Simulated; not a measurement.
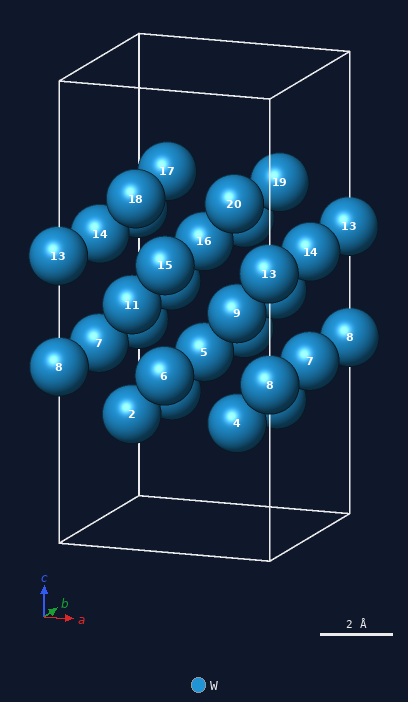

**Figure 1.** The input geometry (spheres-only view of the cell of the calculation, with the vacuum cut short, seen slightly off an axis; atoms are numbered from 1 in the order of the input). An atom can appear more than once, as a periodic image.

Run report: W, single-point calculation (part 1 of 2)

System: W (slab, 20 atoms in the cell).
Method: DFT PBE+D3(BJ), scalar-relativistic, plane waves, PAW, no spin polarisation.

The structure derives from an entry of the Crystallography Open Database. It belongs to a series of runs on one base structure; here: the slab at its places in the relaxed adsorbed structure. Figures and captions count atoms from 1; the log counts them from 0 in places.

## Log
```
Engine: dft, aarch64-unknown-linux-gnu
Pseudopotentials: kind: paw
Pseudopotential: W, paw, valence charge 14, recommended cutoff 420 eV (normal), W.paw
Functional definition: PBE
  parameter kappa = 0.804
  parameter beta = 0.06672455060314922
  exchange = pbe_x(kappa = kappa, mu = beta*pi^2/3)
  correlation = pbe_c(beta = beta)
Crystal: 20 atoms, lattice volume = 1066.597 Å³
Basis set: ecut = 420 eV, 20869 PW (Γ), exchange–correlation on 90×90×360 points (8 copies of the dense FFT grid, shifted against one another)
Bands: 168, of which v1, the nominal top of the filled ones, is band 140 counted from 1 (139 counted from 0)
Symmetry: 1 space group operations
Space group: P1 (ITA 1), of the structure as read, at distance tolerance 1.0e-4 Å
k-points: 5 of 9 (time reversal used)
Non-local potential: W, projectors of the file, l = 0: 3, l = 1: 2, l = 2: 2, l = 3: 1
PAW form: soft (Blöchl's): semilocal exchange-correlation on the pseudo side does not see the compensation charge
PAW one-centre angular grid: W, 590 points (default); XC on 64 Gauss nodes
Initial density: superposition of atomic densities (neutral atoms: chi_scale 0, normalization atom), corrected by the library's trained network
Initial wavefunctions: pseudopotential atomic-orbital guess
Functional: x = pbe(κ = 0.804, μ = 0.2195149727645171), c = pbe(β = 0.06672455060314922)
SCF iter   1: F=—  HF=-207685.434378 eV  |F-HF|=—  |Δ(HF+E_count)|=         —  Δρ=5.40e-3  dr2=1.28e0  ethr=1.77e-3  p=-0.012 e·Å  D=-2.10e-3 V/Å  ΔV_dip=0.06 eV  dr2_dipole=7.25e-3  V_vac-E_F(+/−)=4.38/4.33 eV  ⟨swp⟩=12.2  Hψ=4526  notcnv=0
efield: sawtooth ramp at fractional position 0.8975 (placed from the atoms, in the widest stretch of the axis that holds none; the zero of the levels goes with the place), width 0.0400; the density the first Hamiltonian is built on has a dipole p = -0.012 e·Å; the dipole correction subtracts the counter field D = -2.10e-3 V/Å, which shifts the + side's vacuum level by +0.06 eV against the − side's; the planar-averaged density in the ramp window peaks in size at 3.4e-6 e/Å³
preconditioner: auto → LDOS  [metal: Δε(μ)=0.045 eV  Ē_g=4.303 eV  σ=0.100 eV  W_gap=0.25  n_scr=174 (ndim 8)  ℏωp=12.5 eV  f_vac=0.615  D(μ)=22.94/eV (n_scr^D=120)  β→1.0]
SCF iter   2: F=—  HF=-207685.371773 eV  |F-HF|=—  |Δ(HF+E_count)|=   6.26e-2  Δρ=3.54e-3  dr2=3.72e-1  ethr=4.57e-4  p=-0.053 e·Å  D=-8.97e-3 V/Å  ΔV_dip=0.24 eV  dr2_dipole=1.10e-2  V_vac-E_F(+/−)=4.35/4.11 eV  ⟨swp⟩=2.6  Hψ=1335  notcnv=0  defer=84
SCF iter   3: F=—  HF=-207685.332725 eV  |F-HF|=—  |Δ(HF+E_count)|=   3.90e-2  Δρ=1.03e-3  dr2=4.54e-2  ethr=1.33e-4  p=-0.039 e·Å  D=-6.62e-3 V/Å  ΔV_dip=0.18 eV  dr2_dipole=4.58e-4  V_vac-E_F(+/−)=4.35/4.18 eV  ⟨swp⟩=2.8  Hψ=1320  notcnv=0  defer=84
SCF iter   4: F=—  HF=-207685.329376 eV  |F-HF|=—  |Δ(HF+E_count)|=   3.35e-3  Δρ=2.29e-4  dr2=1.50e-3  ethr=1.62e-5  p=-0.041 e·Å  D=-6.98e-3 V/Å  ΔV_dip=0.19 eV  dr2_dipole=5.81e-6  V_vac-E_F(+/−)=4.35/4.16 eV  ⟨swp⟩=2.0  Hψ=1052  notcnv=0  defer=84
SCF iter   5: F=—  HF=-207685.329321 eV  |F-HF|=—  |Δ(HF+E_count)|=   5.50e-5  Δρ=8.54e-5  dr2=1.37e-4  ethr=5.35e-7  p=-0.042 e·Å  D=-7.17e-3 V/Å  ΔV_dip=0.19 eV  dr2_dipole=1.23e-6  V_vac-E_F(+/−)=4.34/4.15 eV  ⟨swp⟩=3.2  Hψ=1424  notcnv=0  defer=84
SCF iter   6: F=—  HF=-207685.329359 eV  |F-HF|=—  |Δ(HF+E_count)|=   3.81e-5  Δρ=2.66e-5  dr2=1.13e-5  ethr=4.90e-8  p=-0.042 e·Å  D=-7.13e-3 V/Å  ΔV_dip=0.19 eV  dr2_dipole=1.00e-6  V_vac-E_F(+/−)=4.34/4.15 eV  ⟨swp⟩=2.6  Hψ=1269  notcnv=0  defer=84
SCF iter   7: F=—  HF=-207685.328878 eV  |F-HF|=—  |Δ(HF+E_count)|=   4.81e-4  Δρ=9.25e-6  dr2=2.12e-6  ethr=4.03e-9  p=-0.042 e·Å  D=-7.13e-3 V/Å  ΔV_dip=0.19 eV  dr2_dipole=1.57e-7  V_vac-E_F(+/−)=4.34/4.15 eV  ⟨swp⟩=2.0  Hψ=1191  notcnv=0  defer=57
SCF iter   8: F=—  HF=-207685.328880 eV  |F-HF|=—  |Δ(HF+E_count)|=   1.22e-6  Δρ=3.43e-6  dr2=4.84e-7  ethr=7.59e-10  p=-0.042 e·Å  D=-7.12e-3 V/Å  ΔV_dip=0.19 eV  dr2_dipole=9.27e-9  V_vac-E_F(+/−)=4.34/4.15 eV  ⟨swp⟩=3.0  Hψ=1491  notcnv=0  defer=57
SCF iter   9: F=-207685.328880 eV  HF=-207685.328880 eV  |F-HF|=3.37e-8  |Δ(HF+E_count)|=   7.23e-8  Δρ=1.15e-6  dr2=4.86e-8  ethr=3.57e-11  p=-0.042 e·Å  D=-7.12e-3 V/Å  ΔV_dip=0.19 eV  dr2_dipole=6.17e-9  V_vac-E_F(+/−)=4.34/4.15 eV  ⟨swp⟩=15.6  Hψ=4532  notcnv=0
SCF 1 converged in 9 iterations: F = -207685.328880 eV  dr2 = 4.86e-8
  greatest PAW one-centre occupation: 1.000 electrons in one spin orbital (limit 2), on the W atom at site 0 (counted from 0), in its partial waves of l = 0
SCF converged after 9 iterations
Free energy (F): -207685.328880 eV
Harris-Foulkes:  -207685.328880 eV  (|F-HF|=3.37e-8)
Internal energy: -207685.213499 eV  (E = F + TS)
E sigma→0 (E₀):  -207685.271189 eV
Entropy (-TS):   -0.115380 eV (-5.769 meV/atom)
Fermi energy:    3.816313 eV
Dipole field:    D = -0.007163 V/Å  (p = -0.042224 e·Å, saw-weighted, corrected)
Work function:   Φ+ = 4.3451 eV   Φ− = 4.1537 eV
Levels:          The Fermi level and band energies are counted from a zero that moves with the ramp; work functions are not
--- Per-component energies (eV) ---
  E_band       = -6824.004833
  E_kinetic    = 8958.085376
  E_local      = -408188.744143  (includes V_loc(G=0)·N_el)
  E_nonlocal   = 30.713101
  E_hartree    = 199807.481356
  E_xc         = -5310.543950
  E_vxc        = -4738.467462  (∫ρ·V_xc dr)
  E_paw        = -171251.647555  (= ΣΔE_a)
  E_vpaw       = -2500.658519  (= ΣTr[D̂ρ^β])
  E_aug_tail   = -0.001192  (compensation charges beyond the density's cutoff)
  E_efield     = 0.000151  (sawtooth field / dipole correction)
  E_vefield    = 0.001100  (∫n·V_field dr)
  E_ewald      = 168278.830632
  E_disp       = -9.387276  (pairwise vdW)
  E_smearing   = -0.115380  (= −TS)
  E_closure    = 0.000000  (closes the sum)
  Σ components = -207685.328880   (vs F -207685.328880, Δ=0.00e0)
--- Forces (eV/Å), atoms counted from 1 ---
  atom   1  W     -0.03453776     0.02195567     1.34367454
  atom   2  W     -0.01197877     0.01937392     1.34524442
  atom   3  W     -0.02101447     0.01630936     1.34202208
  atom   4  W     -0.01815855     0.03806351     1.33759751
  atom   5  W      0.00721010    -0.02484598    -1.34979724
  atom   6  W      0.02366598    -0.03266088    -1.31612887
  atom   7  W      0.03146022    -0.03773955    -1.40474615
  atom   8  W      0.02456697    -0.01825132    -1.31827522
  atom   9  W     -0.04199759     0.00229193     0.04652616
  atom  10  W     -0.02124497     0.08060679    -0.01465392
  atom  11  W      0.05353741    -0.05121407    -0.02223985
  atom  12  W     -0.00576315     0.04244877     0.00697627
  atom  13  W     -0.04310838     0.07871826    -0.07333721
  atom  14  W     -0.33722527     0.28541618     0.54246974
  atom  15  W      0.06771700    -0.04983027     0.06567027
  atom  16  W     -0.07244740     0.05145457    -0.04476610
  atom  17  W      0.08428498    -0.03915412     0.11088970
  atom  18  W     -0.06007248     0.00749652    -0.08929508
  atom  19  W      0.29782894    -0.19576625    -0.65244724
  atom  20  W      0.07728688    -0.19468416     0.14482087
  max |Σ_I F_I| component: 2.05e-4 eV/Å
--- Band table (eV; the first three rows and the last of 5) ---
  k-point 0: bands = ["-70.2512", "-70.2058", "-70.2021", "-70.1934", "-70.1551", "-70.1395", "-70.1235", "-70.1185", "-70.1121", "-70.1118", "-70.0761", "-70.0552", "-70.0186", "-70.0162", "-70.0088", "-70.0056", "-69.9984", "-69.9885", "-69.9858", "-69.9541", "-35.1382", "-35.1324", "-35.1119", "-35.0507", "-35.0025", "-35.0012", "-34.8649", "-34.8492", "-34.8422", "-34.7710", "-34.7520", "-34.7362", "-34.6786", "-34.6705", "-34.6611", "-34.6283", "-34.5741", "-34.5529", "-34.5402", "-34.5041",
      "-34.5015", "-34.4683", "-34.4398", "-34.4348", "-34.4116", "-34.4047", "-34.4012", "-34.3523", "-34.3520", "-34.3461", "-34.3225", "-34.2524", "-34.2362", "-34.2252", "-34.2045", "-34.1991", "-34.1955", "-34.1950", "-34.1666", "-34.1657", "-34.1470", "-34.1293", "-34.1059", "-34.0773", "-34.0457", "-34.0370", "-34.0239", "-33.9686", "-33.9534", "-33.9439", "-33.9311", "-33.9229", "-33.9075", "-33.8948", "-33.8919", "-33.8215", "-33.8212", "-33.7866", "-33.7684", "-33.7517",
      "-5.0522", "-3.1730", "-2.1027", "-2.0939", "-1.9903", "-1.9849", "-1.7890", "-1.6204", "-1.5950", "-1.5081", "-1.3708", "-1.3631", "-1.0022", "-0.4658", "-0.4430", "-0.4371", "-0.4307", "-0.4124", "-0.3629", "-0.1913", "0.2998", "0.3035", "0.3862", "0.7077", "0.7170", "0.7272", "0.7306", "0.8512", "0.8675", "1.1677", "1.1765", "1.2322", "1.3973", "1.4584", "1.4641", "1.4789", "1.5123", "2.0345", "2.0649", "2.3067",
      "2.3733", "2.4445", "2.4731", "2.6268", "2.6553", "2.7026", "2.7108", "2.7746", "2.7916", "3.0012", "3.0544", "3.0878", "3.3996", "3.5294", "3.5516", "3.5616", "3.5739", "3.5872", "3.5920", "3.8008", "3.9145", "3.9337", "3.9464", "3.9693", "4.6354", "4.6691", "4.9783", "4.9849", "5.1291", "5.1345", "5.1926", "5.2010", "5.3439", "5.3763", "5.3955", "5.4311", "5.4653", "5.5213", "5.6515", "5.7094",
      "5.8443", "5.9098", "5.9933", "6.0145", "6.2432", "6.4162", "6.4641", "6.5086"]
```

The PBE+D3(BJ) single point behind this (20 atoms in its input) took 33 s on 4 threads of Arm Neoverse V2, with a peak memory of 3.1 GiB. Launch command: `dft run input.yaml --threads 4 --pin off --max-ram 10240MiB --backend cpu --events-out ev --progress --plain --runs-dir out`. The host was shared with other jobs. The program was a development build.
